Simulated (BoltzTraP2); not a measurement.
# MgCdTe₂: Seebeck coefficient across the gap

MgCdTe₂ in the trigonal space group R3m; a = 4.576 Å and c = 22.338 Å. Bands from the unnamed code with PBEsol, interpolated and summed by BoltzTraP2 with a constant relaxation time.

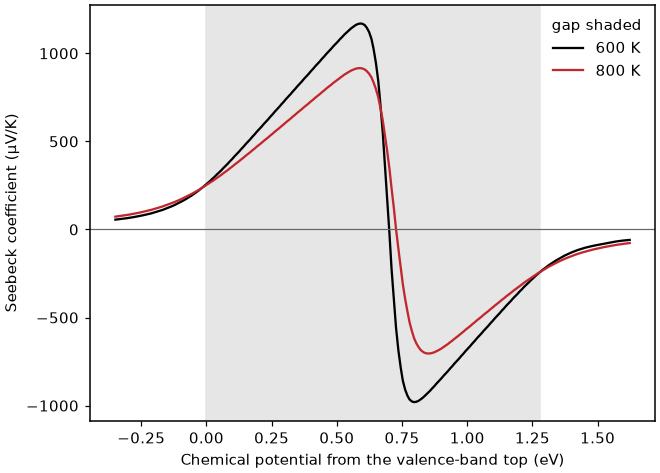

At 600 K S reaches 1169 µV/K on the hole side of the gap and −980 µV/K on the electron side. It passes through zero at 0.70 eV, where the parts of holes and electrons cancel, close to the middle of the gap. The rule of Goldsmid and Sharp, E_g ≈ 2e|S|T at the largest |S|, gives 1.40 eV; the gap of these bands is 1.28 eV. PBEsol tends to make gaps too small, and the peaks with them. Spin–orbit coupling is left out; it would split the bands at the edges, which can change the curves for holes most. The structure is taken as given: this run doesn't tell whether it is the form that the compound takes at room conditions.

Unless a measurement is named, the values are calculated.

Wall times in the study that this comes from, which may hold more runs than are used here (PBEsol, MgCdTe2, 4 atoms), all on 2 threads of Intel Xeon 6975P-C (Granite Rapids), shared host:

| program | run | k-mesh | cutoff | dense mesh | wall time |
| --- | --- | --- | --- | --- | --- |
| unnamed code | cell relaxation | 9×9×9 | 420 eV | – | 37 s |
| unnamed code | SCF, dense-mesh levels and bands, from a saved state | 9×9×9 | 420 eV | 18×18×18 | 59 s |
| BoltzTraP2 | BoltzTraP2 interpolation and integration | – | – | 18×18×18 | 4.3 s |
